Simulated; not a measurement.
## Molecular dynamics, with input and output: CH₆BGaOSeSi (part 1 of 2)

System: CH₆BGaOSeSi.
Method: RKS BLYP-d4/6-31G*.

The geometry comes from this level: PBE0-D4/def2-TZVP. Figures and captions count atoms from 1; the log counts them from 0 in places.

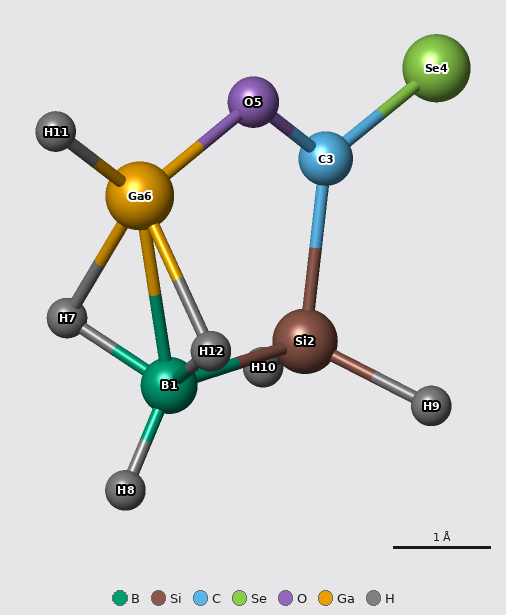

**Figure 1.** The starting structure (ball-and-stick view, seen at a tilt; atoms are numbered from 1 in the order of the input). Sticks mark near contacts.

**Input**
```yaml
crystal:
  periodic: [false, false, false]
  atoms:
    - {symbol: B, position_ang: [0.258023, -1.226227, 0.537088]}
    - {symbol: Si, position_ang: [1.294685, 0.473158, 0.217843]}
    - {symbol: C, position_ang: [-0.009370, 1.607270, -0.603326]}
    - {symbol: Se, position_ang: [0.383261, 3.263190, -1.102098]}
    - {symbol: O, position_ang: [-1.225051, 1.100611, -0.784737]}
    - {symbol: Ga, position_ang: [-1.618898, -0.602950, -0.268423]}
    - {symbol: H, position_ang: [-0.190341, -1.651484, -0.592587]}
    - {symbol: H, position_ang: [0.678729, -2.224757, 1.038117]}
    - {symbol: H, position_ang: [1.772666, 1.114274, 1.469186]}
    - {symbol: H, position_ang: [2.437662, 0.298203, -0.714034]}
    - {symbol: H, position_ang: [-3.021268, -1.197939, -0.473389]}
    - {symbol: H, position_ang: [-0.760098, -0.953349, 1.276358]}
basis:
  gaussian: {orbitals: "6-31G*"}
hamiltonian: {xc: {name: BLYP}, dispersion: d4}
md: {timestep: 2 fs, n_steps: 30, ensemble: nvt_langevin, temperature: 1500, initial_velocities: maxwell_boltzmann, friction: 0.01, seed: 405}
```

Launch command:
```bash
dft run in.yaml --threads 2 --pin off --events-out ev --progress --plain --max-ram 32768MiB --backend cpu
```

**The program's output**
```
Functional definition: BLYP
  name "BLYP"
  cite "Becke, Phys. Rev. A 38, 3098 (1988) doi:10.1103/PhysRevA.38.3098"
  cite "Lee, Yang & Parr, Phys. Rev. B 37, 785 (1988) doi:10.1103/PhysRevB.37.785"
  parameter beta = 0.0042
  parameter a = 0.04918
  parameter b = 0.132
  parameter c = 0.2533
  parameter d = 0.349
  exchange = b88_x(beta = beta)
  correlation = lyp_c(a = a, b = b, c = c, d = d)
1673 factors; their error is unknown
mean field evaluation 1: about -129436.7976 eV, gradient 7.5e1 eV
mean field evaluation 2: about -129333.0801 eV, gradient 2.2e2 eV
mean field evaluation 4: about -129446.6560 eV, gradient 2.9e1 eV
mean field evaluation 8: about -129448.3414 eV, gradient 5.4e-1 eV
mean field evaluation 16: about -129448.2337 eV, gradient 1.9e-4 eV
mean field -129448.23371960 eV, -4757.1348460309 hartree, gradient 1.3e-5 eV, S^2 0.000000; 0 other end points of the search recorded, 0 dependent functions left out
the calculation of the forces begins
reference -129448.23413967 eV, -4757.1348614685 hartree; 52, 52 occupied and 94, 94 virtual orbitals, 1673 factors
md step     0: t =     0.00 fs  T =  1375.0 K  F+E_penalty+E_count = -129449.12157969 eV  E_kin = 2.132790 eV  (31 SCF iters)
these checks for a lower state are left out or cut short: starts, cluster_reference, orbital_swaps, neighbouring_geometries, increment
1673 factors; their error is unknown
mean field -129447.54019109 eV, -4757.1093593284 hartree, gradient 1.6e-5 eV, S^2 0.000000; 0 other end points of the search recorded, 0 dependent functions left out
the calculation of the forces begins
reference -129447.54061414 eV, -4757.1093748753 hartree; 52, 52 occupied and 94, 94 virtual orbitals, 1673 factors
md step     1: t =     2.00 fs  T =  1088.1 K  F+E_penalty+E_count = -129448.43149721 eV  E_kin = 1.687839 eV  (33 SCF iters, 11 dispersion substeps)
[... from here on the SCF iterations and repeated set-up lines of each step are left out, up to the last step ...]
md step     2: t =     4.00 fs  T =   953.1 K  F+E_penalty+E_count = -129448.05946020 eV  E_kin = 1.478313 eV  (33 SCF iters, 11 dispersion substeps)
md step     3: t =     6.00 fs  T =   932.7 K  F+E_penalty+E_count = -129448.07307489 eV  E_kin = 1.446741 eV  (33 SCF iters, 11 dispersion substeps)
md step     4: t =     8.00 fs  T =  1064.3 K  F+E_penalty+E_count = -129448.10739970 eV  E_kin = 1.650872 eV  (34 SCF iters, 11 dispersion substeps)
md step     5: t =    10.00 fs  T =   894.8 K  F+E_penalty+E_count = -129447.88200688 eV  E_kin = 1.387882 eV  (34 SCF iters, 11 dispersion substeps)
md step     6: t =    12.00 fs  T =   970.3 K  F+E_penalty+E_count = -129447.90307212 eV  E_kin = 1.505114 eV  (34 SCF iters, 11 dispersion substeps)
md step     7: t =    14.00 fs  T =  1106.8 K  F+E_penalty+E_count = -129448.20362242 eV  E_kin = 1.716738 eV  (33 SCF iters, 11 dispersion substeps)
md step     8: t =    16.00 fs  T =   902.5 K  F+E_penalty+E_count = -129447.77558912 eV  E_kin = 1.399935 eV  (36 SCF iters, 11 dispersion substeps)
md step     9: t =    18.00 fs  T =   608.0 K  F+E_penalty+E_count = -129447.12878421 eV  E_kin = 0.943008 eV  (36 SCF iters, 11 dispersion substeps)
md step    10: t =    20.00 fs  T =   848.6 K  F+E_penalty+E_count = -129447.42653499 eV  E_kin = 1.316255 eV  (36 SCF iters, 11 dispersion substeps)
md step    11: t =    22.00 fs  T =   998.3 K  F+E_penalty+E_count = -129447.70359845 eV  E_kin = 1.548483 eV  (35 SCF iters, 11 dispersion substeps)
md step    12: t =    24.00 fs  T =   754.3 K  F+E_penalty+E_count = -129447.30525796 eV  E_kin = 1.170059 eV  (35 SCF iters, 11 dispersion substeps)
md step    13: t =    26.00 fs  T =   602.5 K  F+E_penalty+E_count = -129446.90069954 eV  E_kin = 0.934617 eV  (36 SCF iters, 11 dispersion substeps)
md step    14: t =    28.00 fs  T =  1028.0 K  F+E_penalty+E_count = -129447.61660625 eV  E_kin = 1.594568 eV  (37 SCF iters, 11 dispersion substeps)
md step    15: t =    30.00 fs  T =  1173.7 K  F+E_penalty+E_count = -129447.82311458 eV  E_kin = 1.820481 eV  (41 SCF iters, 11 dispersion substeps)
md step    16: t =    32.00 fs  T =   926.2 K  F+E_penalty+E_count = -129447.71166362 eV  E_kin = 1.436625 eV  (40 SCF iters, 11 dispersion substeps)
md step    17: t =    34.00 fs  T =  1020.9 K  F+E_penalty+E_count = -129447.46237329 eV  E_kin = 1.583547 eV  (52 SCF iters, 11 dispersion substeps)
md step    18: t =    36.00 fs  T =  1012.9 K  F+E_penalty+E_count = -129447.66249715 eV  E_kin = 1.571065 eV  (35 SCF iters, 11 dispersion substeps)
md step    19: t =    38.00 fs  T =  1104.5 K  F+E_penalty+E_count = -129447.76845938 eV  E_kin = 1.713172 eV  (34 SCF iters, 11 dispersion substeps)
md step    20: t =    40.00 fs  T =  1149.3 K  F+E_penalty+E_count = -129447.73951659 eV  E_kin = 1.782765 eV  (33 SCF iters, 11 dispersion substeps)
md step    21: t =    42.00 fs  T =  1097.7 K  F+E_penalty+E_count = -129447.33614398 eV  E_kin = 1.702742 eV  (34 SCF iters, 11 dispersion substeps)
md step    22: t =    44.00 fs  T =   797.5 K  F+E_penalty+E_count = -129446.82424759 eV  E_kin = 1.236944 eV  (35 SCF iters, 11 dispersion substeps)
md step    23: t =    46.00 fs  T =   814.0 K  F+E_penalty+E_count = -129446.86581691 eV  E_kin = 1.262665 eV  (34 SCF iters, 11 dispersion substeps)
md step    24: t =    48.00 fs  T =  1156.4 K  F+E_penalty+E_count = -129447.58379554 eV  E_kin = 1.793745 eV  (35 SCF iters, 11 dispersion substeps)
md step    25: t =    50.00 fs  T =  1021.0 K  F+E_penalty+E_count = -129447.39165031 eV  E_kin = 1.583657 eV  (34 SCF iters, 11 dispersion substeps)
md step    26: t =    52.00 fs  T =   832.8 K  F+E_penalty+E_count = -129447.16368110 eV  E_kin = 1.291704 eV  (34 SCF iters, 11 dispersion substeps)
md step    27: t =    54.00 fs  T =  1237.7 K  F+E_penalty+E_count = -129447.73668221 eV  E_kin = 1.919780 eV  (36 SCF iters, 11 dispersion substeps)
md step    28: t =    56.00 fs  T =  1350.0 K  F+E_penalty+E_count = -129447.76319115 eV  E_kin = 2.094031 eV  (33 SCF iters, 11 dispersion substeps)
md step    29: t =    58.00 fs  T =  1263.3 K  F+E_penalty+E_count = -129447.66803985 eV  E_kin = 1.959580 eV  (32 SCF iters, 11 dispersion substeps)
these checks for a lower state are left out or cut short: starts, cluster_reference, orbital_swaps, neighbouring_geometries, increment
1673 factors; their error is unknown
mean field evaluation 256: about -129446.8233 eV, gradient 5.1e-4 eV
mean field -129446.82331658 eV, -4757.0830146761 hartree, gradient 9.2e-6 eV, S^2 0.000000; 0 other end points of the search recorded, 0 dependent functions left out
the calculation of the forces begins
reference -129446.82374087 eV, -4757.0830302683 hartree; 52, 52 occupied and 94, 94 virtual orbitals, 1673 factors
1673 factors; their error is unknown
mean field evaluation 288: about -129445.5118 eV, gradient 6.1e0 eV
mean field -129446.82331658 eV, -4757.0830146762 hartree, gradient 9.1e-6 eV, S^2 0.000000; 2 other end points of the search recorded, 0 dependent functions left out
the calculation of the forces begins
reference -129446.82374087 eV, -4757.0830302683 hartree; 52, 52 occupied and 94, 94 virtual orbitals, 1673 factors
md step    30: t =    60.00 fs  T =  1421.4 K  F+E_penalty+E_count = -129447.70250201 eV  E_kin = 2.204716 eV  (56 SCF iters, 11 dispersion substeps)
```

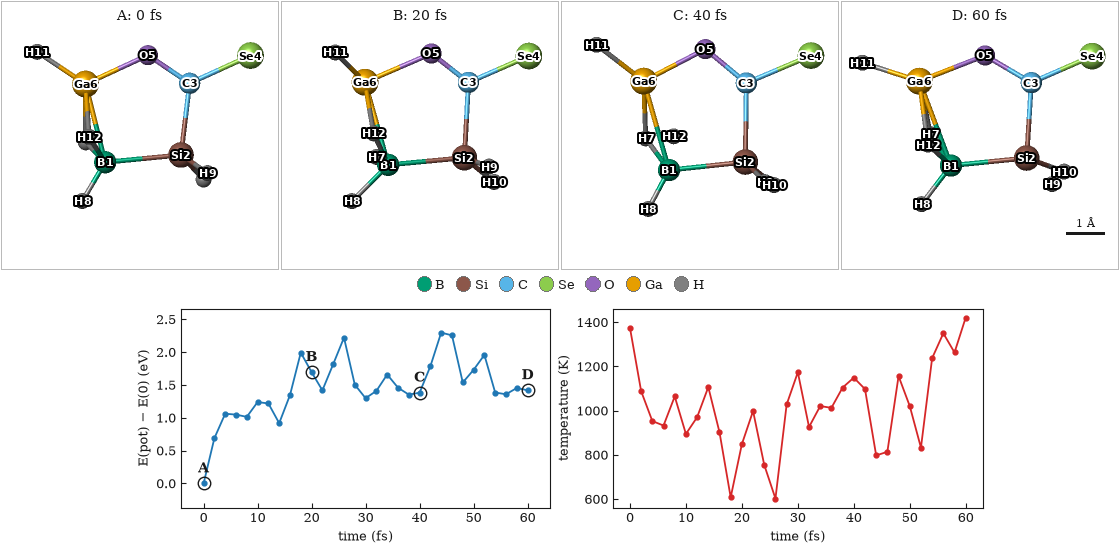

**Figure 2.** Frames of the molecular dynamics (ball-and-stick, seen on its broad side) above the curves, on which the letters mark them. The trajectory kept here has 31 frames over 60 fs. The temperature starts at 1375 K, ranges from 603 to 1421 K and averages 1086 K over the second half. The potential energy ends 1.419 eV above its first value. After an unweighted best fit of the last frame on the first, the root-mean-square displacement is 0.27 Å, and H11 has moved furthest (0.44 Å).

```
Total energy: -129447.70292629 eV, -4757.1153397368 hartree
Atom 0 at     0.496192    -1.043068     0.701820 Å, force    -0.780418    -2.333661     0.041103 eV/Å
Atom 1 at     1.406085     0.744300     0.545777 Å, force     0.167188     1.331521     0.709254 eV/Å
Atom 2 at     0.045801     1.697339    -0.569588 Å, force    -0.633179    -2.553736     0.646654 eV/Å
Atom 3 at     0.450462     3.320400    -1.125636 Å, force    -0.388724     1.056969    -0.671773 eV/Å
Atom 4 at    -1.070844     0.934325    -1.030549 Å, force     0.615538     1.487511     0.518383 eV/Å
Atom 5 at    -1.619949    -0.743640    -0.351742 Å, force     0.590782    -0.321390    -0.487987 eV/Å
Atom 6 at    -0.038712    -1.409587    -0.486611 Å, force     1.501931    -0.278899     0.312030 eV/Å
Atom 7 at     0.830929    -2.150236     1.256714 Å, force    -0.053403     1.193275    -0.814998 eV/Å
Atom 8 at     1.691696     1.445515     2.132251 Å, force    -0.418325    -0.722480    -1.953219 eV/Å
Atom 9 at     2.677430     1.063966    -0.342186 Å, force    -0.745122    -0.642188     0.823752 eV/Å
Atom 10 at    -2.572143    -1.958344    -1.002091 Å, force     0.369551     1.089075     0.638600 eV/Å
Atom 11 at    -0.645110    -1.007772     1.321685 Å, force    -0.225819     0.694002     0.238202 eV/Å
Dipole moment:    -0.481550    -0.723033     0.164231 e Å
```

**Trajectory as extended XYZ (Å, eV, eV/Å), 17 of the 31 frames kept, from step=0 to step=30**
```
12
Properties=species:S:1:pos:R:3:forces:R:3 step=0 time_fs=0.0 energy=-129449.12158 temperature=1375.0
B     0.2580   -1.2262    0.5371    0.2233  -0.1480   0.1219
Si    1.2947    0.4732    0.2178    0.1549  -0.1454   0.1017
C    -0.0094    1.6073   -0.6033    0.8346  -0.2929   0.3638
Se    0.3833    3.2632   -1.1021    0.1701   1.0876  -0.3543
O    -1.2251    1.1006   -0.7847   -1.0726   0.2892  -0.4351
Ga   -1.6189   -0.6029   -0.2684   -0.5690  -0.4364  -0.0097
H    -0.1903   -1.6515   -0.5926    0.1032  -0.1290  -0.0392
H     0.6787   -2.2248    1.0381    0.0665  -0.1541   0.0780
H     1.7727    1.1143    1.4692    0.0849   0.0804   0.1462
H     2.4377    0.2982   -0.7140    0.1592  -0.0108  -0.0978
H    -3.0213   -1.1979   -0.4734   -0.1983  -0.0843  -0.0291
H    -0.7601   -0.9533    1.2764    0.0431  -0.0563   0.1537
12
Properties=species:S:1:pos:R:3:forces:R:3 step=2 time_fs=4.0 energy=-129448.05946 temperature=953.1
B     0.2403   -1.1927    0.5715    0.1966  -2.2062   2.0316
Si    1.3039    0.4970    0.2346   -0.4720  -1.9917  -1.6819
C     0.0670    1.5916   -0.5924   -2.1289  -0.3030  -0.7949
Se    0.3813    3.2530   -1.1030    0.3372   1.0713  -0.3134
O    -1.2313    1.0963   -0.7712    0.9805   1.1363  -0.2412
Ga   -1.6172   -0.6060   -0.2931   -3.5105   0.0318   0.7805
H    -0.3727   -1.5420   -0.6384    1.5815  -0.9576   0.3903
H     0.7064   -2.3345    1.1730   -0.9079   1.9706  -1.3933
H     1.5909    1.2375    1.3390    0.9412   1.3556   2.7513
H     2.4792    0.3099   -0.6165    0.4939  -0.0955  -0.3019
H    -3.2523   -1.0318   -0.2295    1.4492   0.2065  -0.1955
H    -0.8590   -0.9144    1.4100    1.0393  -0.2182  -1.0313
12
Properties=species:S:1:pos:R:3:forces:R:3 step=4 time_fs=8.0 energy=-129448.10740 temperature=1064.3
B     0.2324   -1.1820    0.6325   -0.0692  -0.4564   0.5912
Si    1.3123    0.5188    0.2425    1.6073  -0.2762   2.3766
C     0.1120    1.5703   -0.5875   -3.2755   0.7047  -1.5973
Se    0.3846    3.2431   -1.1044    0.4807   0.9655  -0.2904
O    -1.2241    1.1184   -0.7863    1.5090   0.4892   0.0074
Ga   -1.6178   -0.6073   -0.3185   -3.2123   0.3779   0.9697
H    -0.3008   -1.5501   -0.6086    1.0083  -0.5687   0.3961
H     0.6105   -2.2195    1.1452   -0.0272   0.2494  -0.4194
H     1.5320    1.5083    1.5872    0.1237  -1.5390  -1.4434
H     2.5712    0.2941   -0.6003   -0.4180   0.1979   0.4427
H    -3.3123   -0.8279    0.0317    1.6773  -0.0968  -0.5844
H    -0.8211   -0.9002    1.3629    0.5959  -0.0475  -0.4487
12
Properties=species:S:1:pos:R:3:forces:R:3 step=6 time_fs=12.0 energy=-129447.90307 temperature=970.3
B     0.2322   -1.1633    0.6789    1.9115   1.6978  -2.9443
Si    1.3340    0.5355    0.2723    1.1678  -0.1608   2.1159
C     0.0940    1.5744   -0.5984   -2.0448   0.0168  -1.0238
Se    0.3892    3.2321   -1.1010    0.6110   1.6609  -0.4806
O    -1.2094    1.1493   -0.8045    0.8139  -0.4351  -0.0261
Ga   -1.6241   -0.6093   -0.3437   -0.2610   0.4563   0.4661
H    -0.0447   -1.6391   -0.5158   -0.3563   0.3298  -0.0686
H     0.5005   -2.1333    1.1100    1.1090  -2.7649   1.4858
H     1.4546    1.5275    1.6436    0.3026  -1.4422  -1.5500
H     2.6430    0.3380   -0.5553   -0.7795   0.2861   0.6342
H    -3.0875   -0.6675    0.2054   -0.1913  -0.4749  -0.3350
H    -0.7036   -0.8576    1.2216   -2.2831   0.8303   1.7264
```

Timing: the run behind this (12 atoms in its input) took 1.8 min on 2 threads of AMD EPYC 7R13. The host was shared, so the time is rough. The program was a development build.
